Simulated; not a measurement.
# How the lattice of Be₂B takes up heat

Be₂B (space group Fm3̄m, No. 225), with a = 4.553 Å. The phonons behind the curve were computed with PBEsol from force constants that density-functional perturbation theory gave on 4 × 4 × 4 wavevectors (a plane-wave cutoff of 420 eV and 16 × 16 × 16 k-points), at the computed lattice constants.

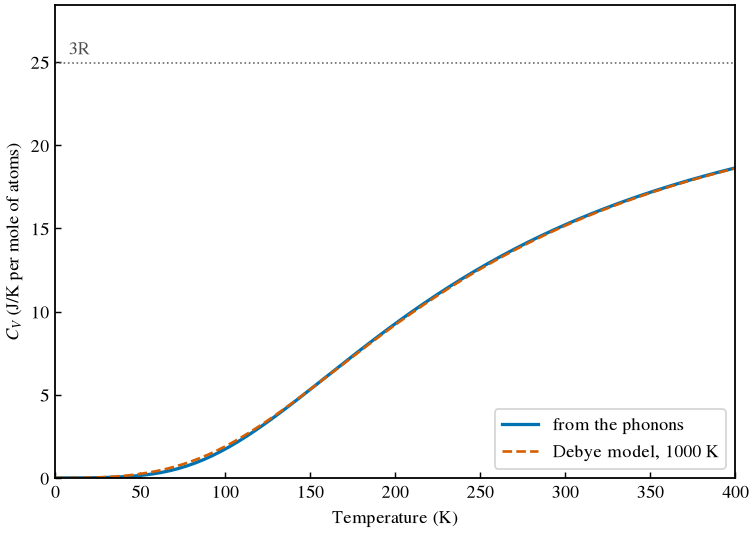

At 300 K the heat capacity is 15.2 J/K per mole of atoms, 61 % of the classical 3R = 24.9. It passes half of the classical value at 248 K. The highest phonon frequency is 721 cm⁻¹, which corresponds to 1037 K: far below that temperature the stiffest modes are hardly excited. The dashed line is a Debye model with 1000 K, taken from the second moment of the spectrum. It departs most near 82 K, where it is 0.2 J/K higher than the sum over the computed modes. The calculation is harmonic and at constant volume, so a measured heat capacity at constant pressure lies somewhat higher at high temperature.

The run (DFPT phonons, PBEsol, Be2B, 3 atoms, k-mesh 16×16×16, cutoff 420 eV, q-mesh 4×4×4) took 94 s on 4 threads of AMD EPYC 7R13 (Zen 3), shared host.
